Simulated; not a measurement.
# ZrC: vibrational heat capacity

ZrC (space group Fm3̄m, No. 225), a = 4.669 Å. The phonons behind the curve were computed with PBEsol from force constants that density-functional perturbation theory gave on 4 × 4 × 4 wavevectors (a plane-wave cutoff of 420 eV and 16 × 16 × 16 k-points), at the computed lattice constants.

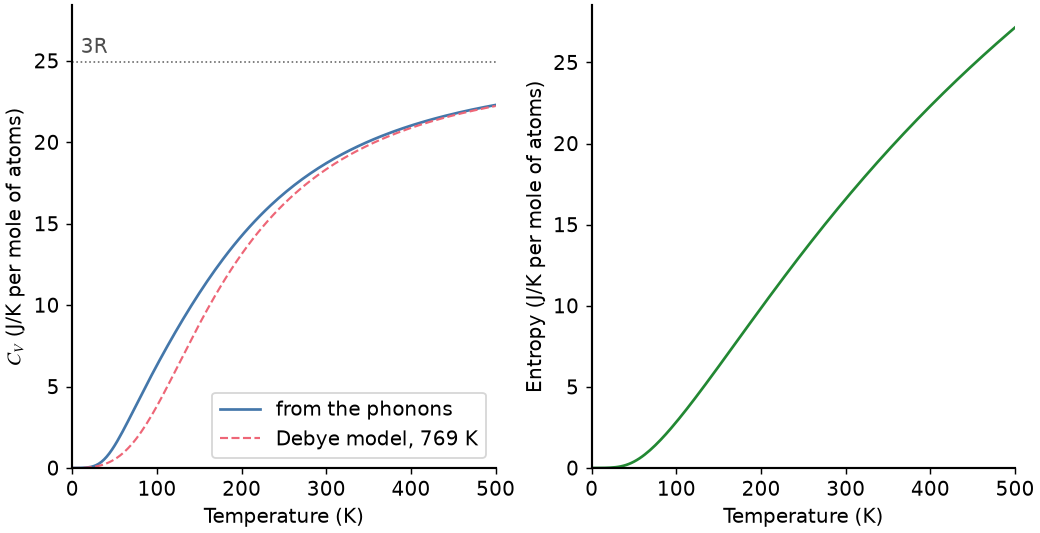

At 300 K the heat capacity is 18.7 J/K per mole of atoms, 75 % of the classical 3R = 24.9. Half of 3R is reached at 173 K. The highest phonon frequency is 666 cm⁻¹, which corresponds to 958 K: far below that temperature the stiffest modes are hardly excited. The dashed line is a Debye model with 769 K, taken from the second moment of the spectrum. It departs most near 103 K, where it is 2.5 J/K lower than the sum over the computed modes. The vibrational entropy at 300 K is 16.6 J/K per mole of atoms. All of this is harmonic, at constant volume.

Cost of the run (DFPT phonons, PBEsol, ZrC, 2 atoms, k-mesh 16×16×16, cutoff 420 eV, q-mesh 4×4×4): 4 min of wall time on 4 threads of Arm Neoverse V1, shared host.
